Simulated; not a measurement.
# Optical response of a layer of SnSeS (model structure), part 2 of 2

A sheet has no bulk dielectric constant, so the results for SnSeS (model structure) are given per area. The cell was made here by substitution or stacking, whether or not such a phase is known.

DFT, PBE, plane-wave PAW, default files, scalar-relativistic, independent-particle optical response without local fields.

So far: The structure; Relaxation.

## 3. Ground state and bands

The self-consistent density comes first; it also tells whether there is a gap, which decides the occupations and the need for a Drude term.

This step: DFT, PBE, plane-wave PAW, default files, scalar-relativistic, ground state.

Input file input.yaml:

```yaml
crystal:
  lattice:
    - [3.7873471957, 0.0, 0.0]
    - [-1.8936735978, 3.2799388844, 0.0]
    - [0.0, 0.0, 29.6937659311]
  atoms:
    - { symbol: Sn, position: [0.0, 0.0, 0.3226400217] }
    - { symbol: Se, position: [0.3333333333, 0.6666666667, 0.2682488889] }
    - { symbol: S, position: [0.6666666667, 0.3333333333, 0.371723648] }
  periodic: [true, true, false]
kpoints:
  mp_grid: { grid: [8, 8, 1] }
  band_path:
    path:
      - [0.0, 0.0, 0.0]
      - [0.5, 0.0, 0.0]
      - [0.33333333, 0.33333333, 0.0]
      - [0.0, 0.0, 0.0]
    npoints: 20
scf:
  occupations: { method: fermi_dirac, width: 0.05 }
  n_extra_bands: 7
hamiltonian:
  xc: pbe
  pseudopotentials: { kind: paw }
output:
  forces: true
  stress: true
  populations: true
  write_bands: true
  write_density: true
  write_potential: true
  elf: true
  volumetric_format: npy
```

Launch:

```bash
dft run input.yaml --threads 4 --pin off --max-ram 8192MiB --backend cpu --events-out ev --progress --plain --runs-dir out
```

Numbers of over 12 decimals in the logs are rounded to 6 here.

What it wrote:

```text
[...]
Crystal: 3 atoms, lattice volume = 368.864 Å³
Basis set: ecut = 420 eV, 7239 PW (Γ), exchange–correlation on 54×54×400 points (8 copies of the dense FFT grid, shifted against one another)
Bands: 25, of which v1, the nominal top of the filled ones, is band 18 counted from 1 (17 counted from 0)
Symmetry: 6 space group operations
[...]
k-points: 10 of 64 (time reversal used)
[...]
SCF iter   1: F=—  HF=-12396.394441 eV  |F-HF|=—  |Δ(HF+E_count)|=         —  Δρ=1.23e-3  dr2=5.04e-2  ethr=1.77e-3  ⟨swp⟩=13.3  Hψ=1912  notcnv=0  defer=4
[...]
SCF iter   8: F=-12396.389971 eV  HF=-12396.389970 eV  |F-HF|=1.83e-8  |Δ(HF+E_count)|=   1.65e-7  Δρ=2.21e-6  dr2=1.17e-8  ethr=2.78e-10  ⟨swp⟩=27.0  Hψ=2634  notcnv=0
SCF 1 converged in 8 iterations: F = -12396.389971 eV  dr2 = 1.17e-8
[...]
NSCF: frozen V_eff on 61 k-points
WARN: The input density's exchange-correlation potential varies sharply where the density is thin. Do not read a vacuum level from v_tot or v_xc, or from such a field of the output density. On a cell that repeats whose density bears no net charge and no dipole along the vacuum's axis use v_es (v_loc + v_h of the components); under efield.dipole_correction with no amplitude use v_es + v_field, which holds any external [...]
SCF converged after 8 iterations
Free energy (F): -12396.389971 eV
[...]
Internal energy: -12396.389961 eV  (E = F + TS)
E sigma→0 (E₀):  -12396.389966 eV
Entropy (-TS):   -0.000009 eV (-0.003 meV/atom)
Fermi energy:    -5.749603 eV
[...]
--- Forces (eV/Å), atoms counted from 1 ---
  atom   1  Sn    -0.00000000    -0.00000000    -0.00213450
  atom   2  Se     0.00000000    -0.00000000     0.00702418
  atom   3  S      0.00000000     0.00000000    -0.00494548
  max |Σ_I F_I| component: 5.58e-5 eV/Å
--- 2D stress c σ (N/m, compression-positive) ---
       -0.043119      -0.000000      -0.000000
       -0.000000      -0.043119      -0.000000
        0.000000       0.000000       0.000000
  P = ½ c Tr σ = -0.0431 N/m
--- Band table (eV; the first three rows and the last of 10) ---
  k-point 0: bands = [... 14 lower, -7.1456, -7.1456, -6.2500, -6.2500, -4.5967, -2.9763, -1.4545, -1.4545, ... 3 higher]
  k-point 1: bands = [... 14 lower, -7.4545, -7.2518, -7.0488, -6.2750, -4.0531, -2.3167, -1.5164, -1.1163, ... 3 higher]
  k-point 2: bands = [... 14 lower, -8.1107, -8.0222, -7.0705, -6.4149, -4.2878, -1.9976, -0.6039, -0.5318, ... 3 higher]
  k-point 9: bands = [... 14 lower, -9.7608, -9.1598, -7.2271, -6.9588, -4.2764, -0.8244, -0.6568, 0.2069, ... 3 higher]
  the weakly bound empty levels are not read free of the cell's end (no_gap_told)
--- Löwdin populations: 3 sites ---
  site symbol       q [e]
     0     Sn     13.2723
     1     Se     16.2643
     2      S      6.3290
  spilling = 0.003731 (of n_electrons = 36.000000)
```

Elapsed: 4.5 s, on 4 threads of AMD EPYC 9R45, shared host; peak memory 0.85 GiB.

This step gave:

* free energy: -12396.3900 eV
* Fermi energy: -5.750 eV
* gap by band count: 0.9675 eV
* electrons: 36
* symmetry operations: 6
* gap on the path: 0.9675 eV
* least direct gap on the path: 1.364 eV

There is a gap, 0.97 eV on the path, so no carriers' term is needed. The cell is left with forces up to 0.01 eV/Å after its relaxation.

Electronic bands along the path, in eV, zero at the Fermi level; v1 is the highest filled band, c1 the lowest empty one:

```
point     v4     v3     v2     v1    c1    c2    c3    c4
    Γ  -1.40  -1.40  -0.50  -0.50  1.15  2.77  4.29  4.29
    M  -2.88  -2.73  -1.22  -0.90  0.47  3.75  5.21  5.42
    K  -4.03  -3.74  -1.42  -1.28  1.52  4.98  5.09  6.22
    Γ  -1.40  -1.40  -0.50  -0.50  1.15  2.77  4.29  4.29
```

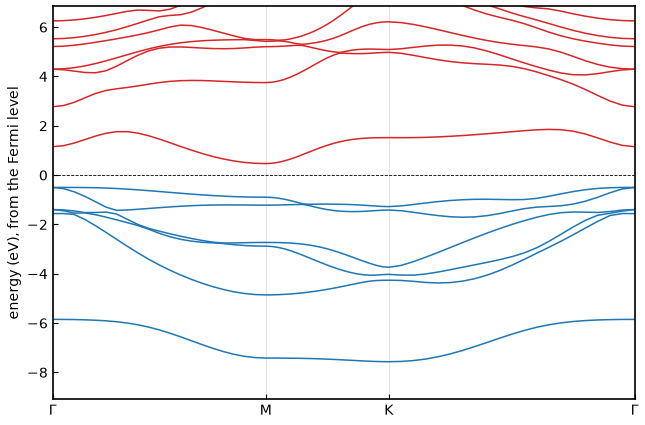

Electronic bands along the path; lines of filled and empty bands in two colours.

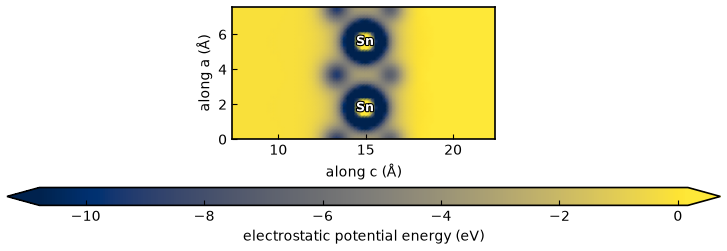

Electrostatic potential energy in the ca plane at fractional y = 0.000, with atoms of Sn within 0.2 Å of it. With pseudopotentials it is smooth inside the atoms' cores, unlike the true potential. The map starts off the cell's origin, so that atoms lie inside it. The far vacuum is left out of the map.

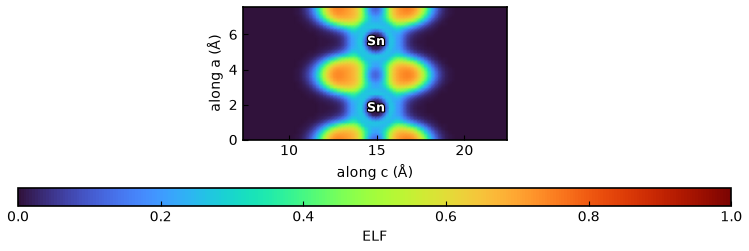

ELF in the ca plane at fractional y = 0.000, with atoms of Sn within 0.2 Å of it. It is the smooth field of the valence electrons, not physical close to the nuclei. The map starts off the cell's origin, so that atoms lie inside it. The far vacuum is left out of the map.

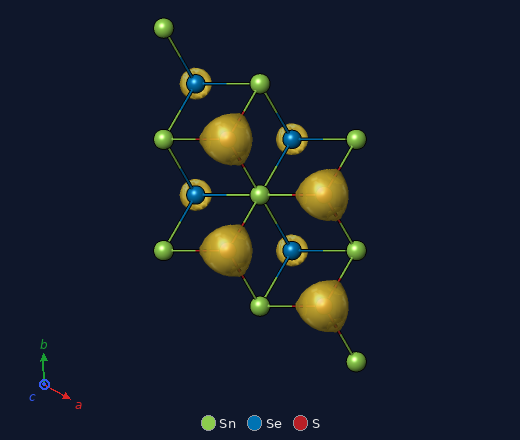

Surface of ELF = 0.85. 2×2×1 cells are drawn.

## 4. Spectrum

With the density converged, the vertical transitions are summed over the zone.

This step: DFT, PBE, plane-wave PAW, default files, scalar-relativistic, independent-particle optical response without local fields.

input.yaml, the sections that differ from step 3:

```yaml
kpoints:
  mp_grid: { grid: [8, 8, 1] }
scf:
  occupations: { method: fixed }
output:
  optics:
    e_range: [0, 12]
    de: 0.05
    sigma: 0.15
    nscf_kmesh: { grid: [15, 15, 1] }
    bands: { spectra_wanted_up_to: 12 }
# crystal, hamiltonian: as in step 3
```

What it wrote:

```text
[...]
Crystal: 3 atoms, lattice volume = 368.864 Å³
Basis set: ecut = 420 eV, 7239 PW (Γ)
Bands: 22, of which v1, the nominal top of the filled ones, is band 18 counted from 1 (17 counted from 0)
Symmetry: 6 space group operations
[...]
k-points: 10 of 64 (time reversal used)
[...]
SCF iter   1: F=—  HF=-12396.395651 eV  |F-HF|=—  |Δ(HF+E_count)|=         —  Δρ=1.23e-3  dr2=5.07e-2  ethr=1.77e-3  ⟨swp⟩=8.0  Hψ=1145  notcnv=0  defer=20
[...]
SCF iter  11: F=-12396.390034 eV  HF=-12396.390034 eV  |F-HF|=3.64e-11  |Δ(HF+E_count)|=  3.64e-11  Δρ=1.81e-8  dr2=3.77e-12  ethr=1.00e-12  ⟨swp⟩=15.5  Hψ=1327  notcnv=0
SCF 1 converged in 11 iterations: F = -12396.390034 eV  dr2 = 3.77e-12
[...]
output.optics: what the bands over the 58 summed would add to eps1, eps2 and the energy-loss function is held between a lower and an upper bound (7 Lanczos steps). eps1, eps2 and their loss function (loss_summed_bands) are given on every row as the summed bands alone make them. Along an axis, on a row where the two bounds hold the loss function to about 1 % of the greater of itself and 0.5 % of |1/eps|, its cell (loss_completed) is given, with the completed eps1 and eps2 that it is formed of (a cell that is left empty reads nan in the table and null in the record). The two bounds hold it so along every axis on all 241 rows up to 12.000 eV. [rest of the remark cut]
SCF converged after 11 iterations
Free energy (F): -12396.390034 eV
[...]
Internal energy: -12396.390034 eV  (E = F + TS)
E sigma→0 (E₀):  -12396.390034 eV
Fermi energy:    -6.249966 eV
[...]
--- Band table (eV; the first three rows and the last of 10) ---
  k-point 0: bands = [... 14 lower, -7.1455, -7.1455, -6.2500, -6.2500, -4.5967, -2.9762, -1.4544, -1.4544]
  k-point 1: bands = [... 14 lower, -7.4545, -7.2517, -7.0487, -6.2749, -4.0530, -2.3166, -1.5162, -1.1162]
  k-point 2: bands = [... 14 lower, -8.1106, -8.0222, -7.0705, -6.4149, -4.2878, -1.9974, -0.6036, -0.5317]
  k-point 9: bands = [... 14 lower, -9.7607, -9.1598, -7.2271, -6.9587, -4.2763, -0.8243, -0.6567, 0.2070]
```

Elapsed: 20 s, on 4 threads; peak memory 1.6 GiB; 75 s of CPU time.

Numbers from this step:

| Property | Result |
| --- | --- |
| static polarisability along x | 4.540 Å |
| onset (0.5 % absorbance, or the direct gap if higher) | 1.425 eV |
| strongest absorbance peak | 4.707 eV |
| peak absorbance | 22.34 % |
| least direct gap on the mesh | 1.380 eV |
| bands summed | 58 |
| spectra valid up to | 17.20 eV |
| program's estimate of the k-sum error in Im epsilon | 0.11 % |
| electrons in the f-sum | 16.18 |

The absorbance of the free sheet, E ∥ x or y has structure finer than the step of the table below, so its rows give means over 0.5 eV, whole bins alone (the curve runs from 0 to 12 eV). Peaks (eV: height): 3.60: 19.6, 4.70: 22.3, 6.40: 16.5, 8.65: 13.6.

Absorbance of the free sheet, E ∥ x or y against photon energy; means over each step:

| photon energy (eV) | absorbance of the free sheet, E ∥ x or y (%) |
| --- | --- |
| 0.5 | 0 |
| 1.0 | 0.00924 |
| 1.5 | 0.771 |
| 2.0 | 2.01 |
| 2.5 | 3.28 |
| 3.0 | 4.87 |
| 3.5 | 15.6 |
| 4.0 | 13.8 |
| 4.5 | 16.8 |
| 5.0 | 16.8 |
| 5.5 | 13.3 |
| 6.0 | 15.0 |
| 6.5 | 15.3 |
| 7.0 | 7.95 |
| 7.5 | 5.50 |
| 8.0 | 6.14 |
| 8.5 | 11.4 |
| 9.0 | 10.4 |
| 9.5 | 7.17 |
| 10.0 | 6.17 |
| 10.5 | 4.77 |
| 11.0 | 4.98 |
| 11.5 | 5.14 |

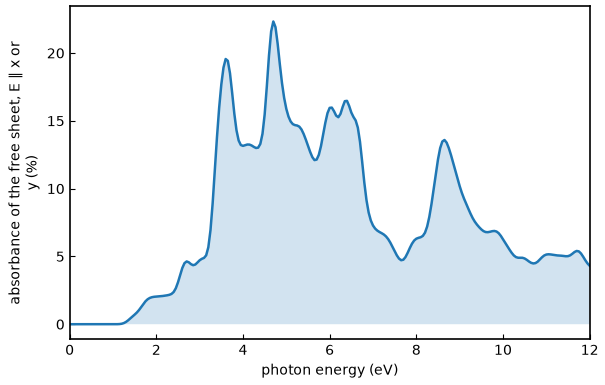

Absorbance of the free sheet, E ∥ x or y, plotted against photon energy.

The Im polarisability per area, E ∥ x or y has structure finer than the step of the table below, so its rows give means over 1 eV, whole bins alone (the curve runs from 0 to 12 eV). Peaks (eV: height): 3.6: 10.8, 4.7: 9.81, 8.7: 2.87.

Table of Im polarisability per area, E ∥ x or y by photon energy; means over each step:

```
photon energy (eV)  Im polarisability per area, E ∥ x or y (Å)
                 1                                       0.110
                 2                                        1.50
                 3                                        3.69
                 4                                        7.13
                 5                                        6.62
                 6                                        4.52
                 7                                        2.34
                 8                                        1.40
                 9                                        2.06
                10                                        1.02
                11                                       0.738
```

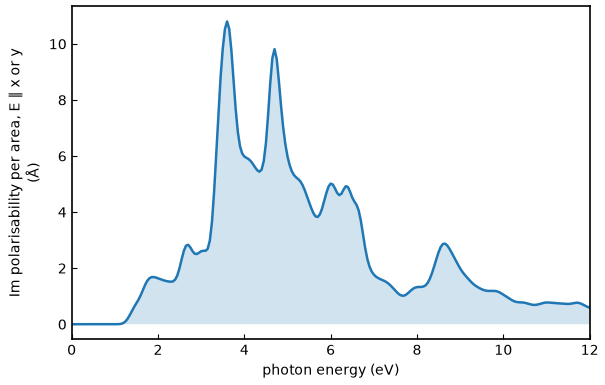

Im polarisability per area, E ∥ x or y against photon energy.

Table of Re polarisability per area, E ∥ x or y by photon energy:

```
photon energy (eV)  Re polarisability per area, E ∥ x or y (Å)
                 0                                        4.54
                 1                                        5.01
                 2                                        5.43
                 3                                        6.59
                 4                                        1.83
                 5                                       -1.75
                 6                                      -0.860
                 7                                       -2.72
                 8                                      -0.756
                 9                                       -1.86
                10                                       -1.52
                11                                       -1.02
                12                                       -1.02
```

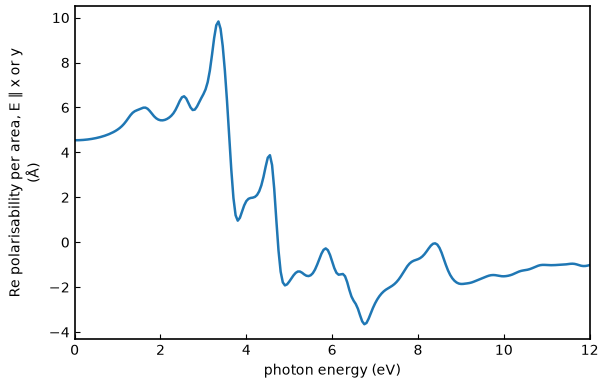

Re polarisability per area, E ∥ x or y, plotted against photon energy.

## 5. Static response with local fields

A static field by perturbation theory: the induced potential is included, and the Born charges come with it.

This step: DFT, PBE, plane-wave PAW, default files, scalar-relativistic, static field response by perturbation theory with local fields.

Edit input.yaml of step 4 so:

```diff
@@ -17,8 +17,2 @@
   pseudopotentials: { kind: paw }
-output:
-  optics:
-    e_range: [0, 12]
-    de: 0.05
-    sigma: 0.15
-    nscf_kmesh: { grid: [15, 15, 1] }
-    bands: { spectra_wanted_up_to: 12 }
+dielectric: {}
```

What it wrote:

```text
[...]
Crystal: 3 atoms, lattice volume = 368.864 Å³
Basis set: ecut = 420 eV, 7239 PW (Γ), exchange–correlation on 54×54×400 points (8 copies of the dense FFT grid, shifted against one another)
Bands: 22, of which v1, the nominal top of the filled ones, is band 18 counted from 1 (17 counted from 0)
Symmetry: 6 space group operations
k-points: 21 of 64 (irreducible under 2 space group operations, time reversal used)
[...]
SCF iter   1: F=—  HF=-12396.395369 eV  |F-HF|=—  |Δ(HF+E_count)|=         —  Δρ=1.21e-3  dr2=4.94e-2  ethr=1.77e-3  ⟨swp⟩=8.0  Hψ=2395  notcnv=0  defer=42
[...]
SCF iter  10: F=-12396.389970 eV  HF=-12396.389970 eV  |F-HF|=2.15e-10  |Δ(HF+E_count)|=   1.33e-9  Δρ=7.59e-8  dr2=2.32e-11  ethr=1.00e-12  ⟨swp⟩=16.9  Hψ=2972  notcnv=0
SCF 1 converged in 10 iterations: F = -12396.389970 eV  dr2 = 2.32e-11
[...]
DFPT response loops at Γ: preconditioner auto → none (the input reference at scf.mixing.eps_inf says where Resta's filter doesn't serve); β = 0.50; Broyden in place of MSR1
── the response to a field inside a basis, on 10×10×1 k-points: an SCF that follows is theirs, and a resumed run solves both again ──
Bands: 19, of which v1, the nominal top of the filled ones, is band 18 counted from 1 (17 counted from 0)
k-points: 30 of 100 (irreducible under 2 space group operations, time reversal used)
[...]
Eigensolver: Dense (30 Hₖ)
SCF iter   1: F=—  HF=-12396.384431 eV  |F-HF|=—  |Δ(HF+E_count)|=         —  Δρ=5.22e-5  dr2=6.09e-6  ethr=1.00e-1
[...]
SCF iter   5: F=-12396.384434 eV  HF=-12396.384434 eV  |F-HF|=6.09e-10  |Δ(HF+E_count)|=   1.66e-7  Δρ=2.16e-6  dr2=1.34e-8  ethr=3.80e-10
SCF 1 converged in 5 iterations: F = -12396.384434 eV  dr2 = 1.34e-8
[...]
SCF converged after 10 iterations
Free energy (F): -12396.389970 eV
[...]
Internal energy: -12396.389970 eV  (E = F + TS)
E sigma→0 (E₀):  -12396.389970 eV
Fermi energy:    -6.250029 eV
[...]
--- Band table (eV; the first three rows and the last of 21) ---
  k-point 0: bands = [... 14 lower, -7.1456, -7.1456, -6.2500, -6.2500, -4.5968, -2.9763, -1.4545, -1.4545]
  k-point 1: bands = [... 14 lower, -7.4546, -7.2518, -7.0488, -6.2750, -4.0531, -2.3167, -1.5165, -1.1163]
  k-point 2: bands = [... 14 lower, -8.1107, -8.0222, -7.0705, -6.4149, -4.2878, -1.9976, -0.6040, -0.5318]
  k-point 20: bands = [... 14 lower, -9.5871, -8.6882, -7.4382, -6.7796, -4.1761, -1.1437, -0.4763, 0.0324]
--- Dielectric response (ions clamped): 3 representative field directions + reference, inside a basis on a mesh of 100 k-points (Σ response iterations 18) ---
  ε∞ (high-frequency dielectric tensor):
        2.790690     0.000000     0.000000
        0.000000     2.790690    -0.000000
        0.000000    -0.000000     1.169332
  α∞ (the layer's polarisability for a field applied outside it; Å, Gaussian; ε∞ is over the cell's 29.694 Å):
        4.231320     0.000000     0.000000
        0.000000     4.231320    -0.000000
        0.000000    -0.000000     0.400124
  Born effective charges Z* (e; rows j = field, columns β = displacement):
    site 0:
         4.93911   -0.00000   -0.00000
        -0.00000    4.93911    0.00000
        -0.00000    0.00000    0.32071
    site 1:
        -2.49916    0.00000    0.00000
        -0.00000   -2.49916   -0.00000
         0.00000   -0.00000   -0.14328
    site 2:
        -2.43995    0.00000    0.00000
         0.00000   -2.43995   -0.00000
         0.00000   -0.00000   -0.17743
  Z* charge neutrality: 8.511e-3 e pre-enforcement
  solved inside a basis spanned on kpoints, on 10×10×1 k-points, its susceptibility summed on 14×14×1: ε∞ is read to err by 1.0e-2, Z* by 4.9e-2 e (field_mesh: kpoints solves on kpoints); Z* is corrected for what the basis lacks
```

Wall time 24 s (4 threads); peak memory 1.4 GiB.

This step gave:

- static polarisability along x: 4.231 Å

Polarisability per area with local fields (Å):

```
4.23 0.00 0.00
0.00 4.23 0.00
0.00 0.00 0.40
```

Diagonal elements. Born, by row:

```
atom  Z*xx (e)  Z*yy (e)  Z*zz (e)
 Sn1     4.939     4.939     0.321
 Se2    -2.499    -2.499    -0.143
  S3     -2.44     -2.44    -0.177
```

The principal values of the polarisability per area with local fields are 0.40, 4.23 and 4.23 Å.

## 6. Summary of results

| Item | Value |
| --- | --- |
| gap on the path | 0.968 eV |
| least direct gap on the path | 1.36 eV |
| static polarisability along x | 4.54 Å |
| onset (0.5 % absorbance, or the direct gap if higher) | 1.42 eV |
| strongest absorbance peak | 4.71 eV |
| peak absorbance | 22.3 % |
| static polarisability along x (static response with local fields) | 4.23 Å |

At this level (PBE, independent particles) the SnSeS sheet has a static in-plane polarisability of 4.54 Å (4.23 Å with local fields) and absorbs 2.1 % of green light at normal incidence. The gap is indirect (0.97 eV), so absorption without phonons can begin only at the direct gap of 1.36 eV. In the base run the highest peak of the absorbance is 22.3 % of normally incident light, at 4.71 eV (E ∥ x, up to 12 eV). With local fields and the functional's kernel the static response is 4.23 against 4.54 for independent particles (-7 %). In the base spectrum excitons and phonon-assisted transitions are missing, and so are local fields; PBE gaps are as a rule too small, which pulls the onset down and the polarisability up. In the base run ε includes the program's bounded estimate of what the bands above those summed add. Spin-orbit coupling is left out although heavy atoms are present. In the base run the cell is 29.7 Å high, and the in-plane polarisability is (ε − 1) times that height over 4π; a run in another cell uses its own height.

[Logs are printed without paths, hosts, clocks, repeated set-up lines and the standing remarks that a program may print on its own settings, such as how far it seeks lower states.]

[Hosts, paths, dates, database ids (printed as entryN), source tags and the programs' standing remarks are cut or masked in the printed files.]
